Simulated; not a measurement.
C6Ga: single-point calculation

System: C6Ga, multiplicity 2.
Method: UKS PBE-D4/def2-TZVP.

The geometry comes from this level: r2SCAN-D4/def2-SVP.

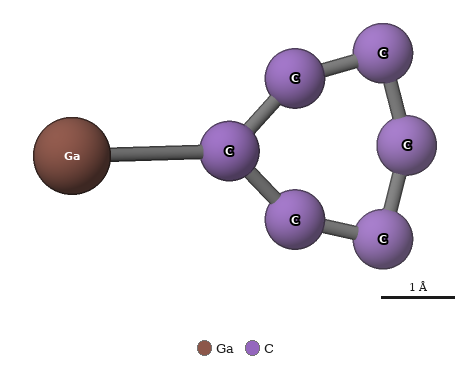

**Figure 1.** The input geometry (ball-and-stick view, seen at a tilt). Sticks mark near contacts.

## Input
```yaml
crystal:
  periodic: [false, false, false]
  atoms:
    - {symbol: Ga, position_ang: [-0.364854, -3.199681, -0.090487]}
    - {symbol: C, position_ang: [0.967261, -0.109229, 0.001775]}
    - {symbol: C, position_ang: [0.182793, 1.607310, 0.042399]}
    - {symbol: C, position_ang: [-0.106755, -0.940509, -0.022514]}
    - {symbol: C, position_ang: [-1.130246, 1.410568, 0.033477]}
    - {symbol: C, position_ang: [1.418116, 1.120667, 0.033833]}
    - {symbol: C, position_ang: [-0.966307, 0.110884, 0.001507]}
basis:
  gaussian: {orbitals: def2-TZVP, initial_orbitals: start.molden}
magnetization: {spin_polarized: true, initial_magnetization: 1}
hamiltonian: {xc: pbe, dispersion: d4}
scf: {omitted_lower_state_checks: [starts]}
output: {orbitals: {seedname: orbitals}}
```

Launched with:
```bash
dft run in.yaml --threads 4 --pin off --events-out ev --progress --plain --max-ram 4787MiB
```

## Output
```
Functional definition: PBE
  name "PBE"
  cite "Perdew, Burke & Ernzerhof, Phys. Rev. Lett. 77, 3865 (1996) doi:10.1103/PhysRevLett.77.3865"
  parent pbe
  parameter kappa = 0.804
  parameter beta = 0.06672455060314922
  exchange = pbe_x(kappa = kappa, mu = beta*pi^2/3)
  correlation = pbe_c(beta = beta)
these checks for a lower state are left out or cut short: starts
1448 factors; their error is unknown
mean field evaluation 1: about -58577.2785 eV, gradient 8.3e0 eV
mean field evaluation 2: about -58577.4415 eV, gradient 1.9e-1 eV
mean field evaluation 4: about -58577.4126 eV, gradient 3.0e-3 eV
mean field evaluation 8: about -58577.4126 eV, gradient 8.8e-6 eV
mean field -58577.41264168 eV, -2152.6802093855 hartree, gradient 8.8e-6 eV, S^2 0.754569; 0 other end points of the search recorded, 0 dependent functions left out
reference -58577.41268243 eV, -2152.6802108829 hartree; 34, 33 occupied and 200, 201 virtual orbitals, 1448 factors
Total energy: -58577.67697025 eV, -2152.6899232813 hartree
Checks for a lower state left out: starts
```

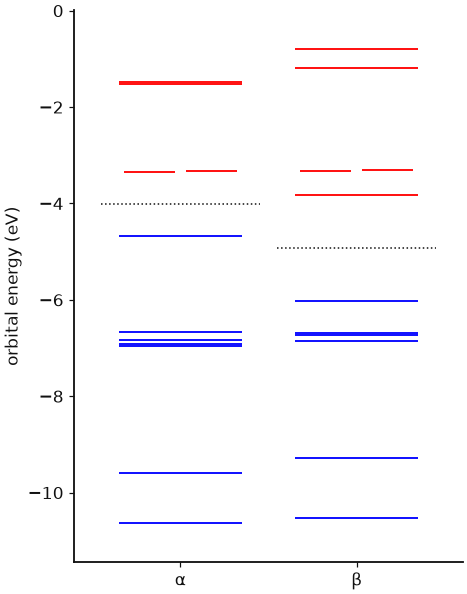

**Figure 2.** Orbital energies near the frontier for α and β spins; the dotted line parts filled from empty levels, and levels within 0.02 eV of each other stand side by side. α: highest filled −4.68 eV, lowest empty −3.34 eV, 1.34 eV apart; β: highest filled −6.03 eV, lowest empty −3.82 eV, 2.21 eV apart.

## Key numbers

| quantity | value |
| --- | --- |
| outcome | converged |
| total energy | −58577.6770 eV |
| mean-field energy | −58577.4127 eV |
| dispersion energy | −0.2643 eV |
| ⟨S²⟩ | 0.755 |
| SCF solution under orbital rotations | stable |
| HOMO (either spin) | −4.68 eV |
| LUMO (either spin) | −3.82 eV |
| hardware | 4 threads of Arm Neoverse N1, 23 GiB of memory available, shared host |
| wall time | 7.5 s (CPU time 27 s) |
| peak memory | 0.45 GiB |
